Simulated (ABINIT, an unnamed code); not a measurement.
# Al3BC (P6_3/mmc): G0W0 with ABINIT, start to end

Aim: the G0W0 gap of Al3BC (P6_3/mmc) on PBEsol, step by step.

Calculated with ABINIT 10.8.3; PBEsol and many-body steps on it, plane waves.

## (1) The structure

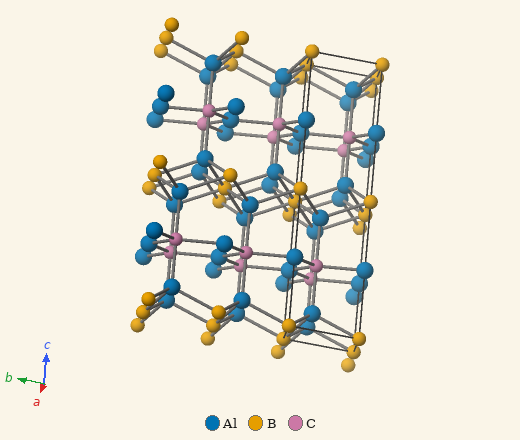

The cell as given, from a free direction (aluminium blue, boron orange, carbon pink). 2×3×1 cells are drawn. Bonds to atoms that aren't drawn are left out. Some periodic images of atoms are drawn too.

The cell and positions are those that the Materials Project relaxed with its own functionals (PBE, PBE+U or r2SCAN), kept fixed.

## (2) Ground state

This step: ABINIT 10.8.3; DFT, PBEsol, plane waves, norm-conserving pseudopotentials.

The ground-state density comes first.

File run.abi:

```
acell 3*1.0 Angstrom
rprim 
  3.481176662135 0.000000000017 0.000000000000
  -1.740588331082 3.014787424462 0.000000000000
  0.000000000000 0.000000000000 11.468372060000
ntypat 3
znucl 13 5 6
natom 10
typat 1 1 1 1 1 1 2 2 3 3
xred 
  0.666666666667 0.333333333333 0.924244960000
  0.333333333333 0.666666666667 0.075755040000
  0.333333333333 0.666666666667 0.424244960000
  0.666666666667 0.333333333333 0.575755040000
  0.000000000000 0.000000000000 0.750000000000
  0.000000000000 0.000000000000 0.250000000000
  0.000000000000 0.000000000000 0.000000000000
  0.000000000000 0.000000000000 0.500000000000
  0.333333333333 0.666666666667 0.250000000000
  0.666666666667 0.333333333333 0.750000000000
pp_dirpath "pseudos"
pseudos "Al.upf, B.upf, C.upf"
ecut 37
ngkpt 6 6 2
nshiftk 1
shiftk 0 0 0
kptopt 1
chksymbreak 0
nband 25
occopt 1
tolvrs 1e-10
nstep 60
prtwf 0
optforces 0
optstress 0
indata_prefix "in"
outdata_prefix "out"
tmpdata_prefix "tmp"
```

The run is started by

```sh
$ OMP_NUM_THREADS=1 mpirun -n 4 abinit run.abi > log
```

Numbers of over 12 decimals in the logs are rounded to 6 here.

Output:

```text
.Version 10.8.3 of ABINIT. v10.8.2 released Aug 2026.

 Symmetries : space group P6_3/m m c (#194); Bravais hP (primitive hexag.)
================================================================================
 Values of the parameters that define the memory need of the present run
     intxc =       0    ionmov =       0      iscf =       7    lmnmax =       6
     lnmax =       6     mgfft =     120  mpssoang =       3    mqgrid =    5935
     natom =      10  nloc_mem =       1    nspden =       1   nspinor =       1
    nsppol =       1      nsym =      24    n1xccc =    2501    ntypat =       3
    occopt =       1   xclevel =       2
-    mband =          25        mffmem =           1         mkmem =           4
       mpw =        8811          nfft =      192000          nkpt =          14
================================================================================
  Rough estimation (10% accuracy) of disk space for files :
================================================================================

--------------------------------------------------------------------------------
------------- Echo of variables that govern the present computation ------------
--------------------------------------------------------------------------------
 -outvars: echo values of preprocessed input variables --------
            acell      1.8897261259E+00  1.8897261259E+00  1.8897261259E+00 Bohr

      chksymbreak           0
             ecut      3.70000000E+01 Hartree
-          fftalg         312

              ixc     -116133
              kpt      0.00000000E+00  0.00000000E+00  0.00000000E+00
                       1.66666667E-01  0.00000000E+00  0.00000000E+00
                       3.33333333E-01  0.00000000E+00  0.00000000E+00
                       5.00000000E-01  0.00000000E+00  0.00000000E+00
                       1.66666667E-01  1.66666667E-01  0.00000000E+00
                       3.33333333E-01  1.66666667E-01  0.00000000E+00
                       3.33333333E-01  3.33333333E-01  0.00000000E+00
                       0.00000000E+00  0.00000000E+00  5.00000000E-01
                       1.66666667E-01  0.00000000E+00  5.00000000E-01
                       3.33333333E-01  0.00000000E+00  5.00000000E-01
                       5.00000000E-01  0.00000000E+00  5.00000000E-01
[...]
kptrlatt        6    0    0      0    6    0      0    0    2
          kptrlen      3.94708229E+01
P           mkmem           4
            natom          10
            nband          25
            ngfft          40      40     120
             nkpt          14
            nstep          60
             nsym          24
           ntypat           3
              occ      2.000000  2.000000  2.000000  2.000000  2.000000  2.000000
                       2.000000  2.000000  2.000000  2.000000  2.000000  2.000000
                       2.000000  2.000000  2.000000  2.000000  0.000000  0.000000
                       0.000000  0.000000  0.000000  0.000000  0.000000  0.000000
                       0.000000
        optforces           0
        optstress           0
            prtwf           0
            rprim      3.4811766621E+00  1.7000000000E-11  0.0000000000E+00
[...]
spgroup         194

           tolvrs      1.00000000E-10

             xred      6.6666666667E-01  3.3333333333E-01  9.2424496000E-01
[...]
znucl       13.00000    5.00000    6.00000

================================================================================

 chkinp: Checking input parameters for consistency.

================================================================================
== DATASET  1 ==================================================================
-   mpi_nproc: 4, omp_nthreads: 1 (-1 if OMP is not activated)

--- !DatasetInfo
iteration_state: {dtset: 1, }
dimensions: {natom: 10, nkpt: 14, mband: 25, nsppol: 1, nspinor: 1, nspden: 1, mpw: 8811, }
cutoff_energies: {ecut:  37.0, pawecutdg:  -1.0, }
electrons: {nelect:   3.20000000E+01, charge:   0.00000000E+00, occopt:   1.00000000E+00, tsmear:   1.00000000E-02, }

 Real(R)+Recip(G) space primitive vectors, cartesian coordinates (Bohr,Bohr^-1):
 R(1)=  6.5784705  0.0000000  0.0000000  G(1)=  0.1520110  0.0877636  0.0000000
 R(2)= -3.2892352  5.6971226  0.0000000  G(2)=  0.0000000  0.1755272  0.0000000
 R(3)=  0.0000000  0.0000000 21.6720823  G(3)=  0.0000000  0.0000000  0.0461423
 Unit cell volume ucvol=  8.1223394E+02 bohr^3
 Angles (23,13,12)=  9.00000000E+01  9.00000000E+01  1.20000000E+02 degrees

 getcut: wavevector=  0.0000  0.0000  0.0000  ngfft=  40  40 120
         ecut(hartree)=     37.000   => boxcut(ratio)=   2.02216

--- Pseudopotential description ------------------------------------------------
- Al Generated using ONCVPSP code by D. R. Hamann
- 13.00000   3.00000  180301                  znucl, zion, pspdat
12 -116133 2 -1 1876                          pspcod,pspxc,lmax,lloc,mmax
     nproj     2     2     2
  pspatm : epsatm=    0.68509285
         --- l  ekb(1:nproj) -->
[...]
pspatm: atomic psp has been read  and splines computed

- B Generated using ONCVPSP code by D. R. Hamann
-  5.00000   3.00000  180301                  znucl, zion, pspdat
12 -116133 1 -1 1534                          pspcod,pspxc,lmax,lloc,mmax
     nproj     2     2     0
  pspatm : epsatm=    3.20154509
         --- l  ekb(1:nproj) -->
[...]
pspatm: atomic psp has been read  and splines computed

- C Generated using ONCVPSP code by D. R. Hamann
-  6.00000   4.00000  180301                  znucl, zion, pspdat
12 -116133 1 -1 1248                          pspcod,pspxc,lmax,lloc,mmax
     nproj     2     2     0
  pspatm : epsatm=    4.34909242
         --- l  ekb(1:nproj) -->
[...]
pspatm: atomic psp has been read  and splines computed

   6.14778627E+02                                ecore*ucvol(ha*bohr**3)
--------------------------------------------------------------------------------

_setup2: Arith. and geom. avg. npw (full set) are    8729.736    8729.704

================================================================================

--- !BeginCycle
iteration_state: {dtset: 1, }
solver: {iscf: 7, nstep: 60, nline: 4, wfoptalg: 0, }
tolerances: {tolvrs: 1.00E-10, }

     iter   Etot(hartree)      deltaE(h)  residm     vres2
 ETOT  1  -31.373909254927    -3.137E+01 4.383E-02 2.137E+03
 ETOT  2  -31.641805734382    -2.679E-01 2.389E-02 1.205E+03
 ETOT  3  -31.832700357595    -1.909E-01 5.975E-03 2.055E+01
 ETOT  4  -31.836003080589    -3.303E-03 3.286E-03 3.074E+00
 ETOT  5  -31.836194301587    -1.912E-04 8.034E-04 2.838E-02
 ETOT  6  -31.836196951478    -2.650E-06 3.341E-04 6.809E-03
 ETOT  7  -31.836197499363    -5.479E-07 2.741E-04 2.068E-05
 ETOT  8  -31.836197503587    -4.224E-09 1.277E-04 1.487E-06
 ETOT  9  -31.836197503683    -9.672E-11 1.081E-04 1.681E-09
 ETOT 10  -31.836197503685    -1.190E-12 5.835E-05 3.213E-11

 At SCF step   10       vres2   =  3.21E-11 < tolvrs=  1.00E-10 =>converged.

--- !ResultsGS
iteration_state: {dtset: 1, }
comment   : Summary of ground state results
lattice_vectors:
- [  6.5784705,   0.0000000,   0.0000000, ]
- [ -3.2892352,   5.6971226,   0.0000000, ]
- [  0.0000000,   0.0000000,  21.6720823, ]
lattice_lengths: [   6.57847,    6.57847,   21.67208, ]
lattice_angles: [ 90.000,  90.000, 120.000, ] # degrees, (23, 13, 12)
lattice_volume:   8.1223394E+02
convergence: {deltae: -1.190E-12, res2:  3.213E-11, residm:  5.835E-05, diffor:  0.000E+00, }
etotal    :  -3.18361975E+01
entropy   :   0.00000000E+00
fermie    :   2.93545183E-01
cartesian_stress_tensor: null
pressure_GPa: null
xred      :
- [  6.6667E-01,   3.3333E-01,   9.2424E-01, Al]
- [  3.3333E-01,   6.6667E-01,   7.5755E-02, Al]
- [  3.3333E-01,   6.6667E-01,   4.2424E-01, Al]
- [  6.6667E-01,   3.3333E-01,   5.7576E-01, Al]
- [  0.0000E+00,   0.0000E+00,   7.5000E-01, Al]
- [  0.0000E+00,   0.0000E+00,   2.5000E-01, Al]
- [  0.0000E+00,   0.0000E+00,   0.0000E+00,  B]
- [  0.0000E+00,   0.0000E+00,   5.0000E-01,  B]
- [  3.3333E-01,   6.6667E-01,   2.5000E-01,  C]
- [  6.6667E-01,   3.3333E-01,   7.5000E-01,  C]
cartesian_forces: null
force_length_stats: {min: null, max: null, mean: null, }

 Integrated electronic density in atomic spheres:
 ------------------------------------------------
 Atom  Sphere_radius  Integrated_density
[...]
================================================================================

 ----iterations are completed or convergence reached----

 Mean square residual over all n,k,spin=   71.230E-08; max=  58.350E-06
 reduced coordinates (array xred) for   10 atoms
[...]
0.000000000000      0.000000000000      0.250000000000
       0.000000000000      0.000000000000      0.000000000000
       0.000000000000      0.000000000000      0.500000000000
       0.333333333333      0.666666666667      0.250000000000
       0.666666666667      0.333333333333      0.750000000000
 rms dE/dt=  0.0000E+00; max dE/dt=  0.0000E+00; dE/dt below (all hartree)
    1       0.000000000000      0.000000000000      0.000000000000
    2       0.000000000000      0.000000000000      0.000000000000
    3       0.000000000000      0.000000000000      0.000000000000
    4       0.000000000000      0.000000000000      0.000000000000
    5       0.000000000000      0.000000000000      0.000000000000
    6       0.000000000000      0.000000000000      0.000000000000
    7       0.000000000000      0.000000000000      0.000000000000
    8       0.000000000000      0.000000000000      0.000000000000
    9       0.000000000000      0.000000000000      0.000000000000
   10       0.000000000000      0.000000000000      0.000000000000

 cartesian coordinates (angstrom) at end:
[...]
6      0.000000     0.000000     2.867093
    7      0.000000     0.000000     0.000000
    8      0.000000     0.000000     5.734186
    9     -9.67e-12     2.009858     2.867093
   10      1.740588     1.004929     8.601279
 length scales=  1.889726125908  1.889726125908  1.889726125908 bohr
              =  1.000000000000  1.000000000000  1.000000000000 angstroms
 prteigrs : about to open file out_EIG
 Fermi (or HOMO) energy (hartree) =   0.29355   Average Vxc (hartree)=  -0.38531
 Eigenvalues (hartree) for nkpt=  14  k points:
 kpt#   1, nband= 25, wtk=  0.01389, kpt=  0.0000  0.0000  0.0000 (reduced coord)
  -0.21121   -0.19755   -0.13511   -0.08729    0.00253    0.11062    0.14653    0.21120
   0.21120    0.21288    0.21288    0.27080    0.28866    0.28866    0.29355    0.29355
   0.35271    0.42115    0.43645    0.43645    0.44296    0.44584    0.44584    0.49233
   0.50911
 prteigrs : prtvol=0 or 1, do not print more k-points.

--- !EnergyTerms
iteration_state     : {dtset: 1, }
comment             : Components of total free energy in Hartree
kinetic             :  1.79113137695825E+01
hartree             :  4.00306785598984E+00
xc                  : -1.34117534248033E+01
Ewald energy        : -3.23175126535286E+01
psp_core            :  7.56898468262311E-01
local_psp           : -1.08032906522912E+01
non_local_psp       :  2.02507913310385E+00
total_energy        : -3.18361975036846E+01
total_energy_eV     : -8.66307066876099E+02
band_energy         :  2.74885921183195E+00

== END DATASET(S) ==============================================================
================================================================================

 -outvars: echo values of variables after computation  --------
           etotal     -3.1836197504E+01
            nband          25
             nkpt          14
          spgroup         194
 [... the other variables as echoed above ...]

 Calculation completed.
```

Wall time 38 s (4 MPI ranks of Arm Neoverse V1, shared host); peak memory 0.46 GiB.

Numbers from this step:

* total energy: -866.3071 eV
* gap: 0.3706 eV
* k of the valence top: 0, 0, 0
* k of the conduction bottom: 0.5, 0, 0
* least direct gap: 1.610 eV

The gap is indirect, with the least direct gap 1.24 eV higher.

(Part 1 of 3 ends here.)

[Paths, hosts, dates, memory and timing lines, banners, echoed tables and standing remarks are left out of the program output.]

[Logs are printed without paths, hosts, clocks, repeated set-up lines and the standing remarks that a program may print on its own settings, such as how far it seeks lower states.]

[Runs of the session that timed out or met a known fault of the program may be left out.]

[Hosts, paths, dates, database ids (printed as entryN), source tags and the programs' standing remarks are cut or masked in the printed files.]

[G0W0 gaps are taken among the corrected bands and points alone; a level outside them can change the order at an edge.]

[Where the unnamed code stands beside ABINIT at settings called matched, ABINIT's density can come from a denser mesh and the files from another edition; pairs whose starting gaps differed by over 0.03 eV were left out, so agreement reads better than it is.]
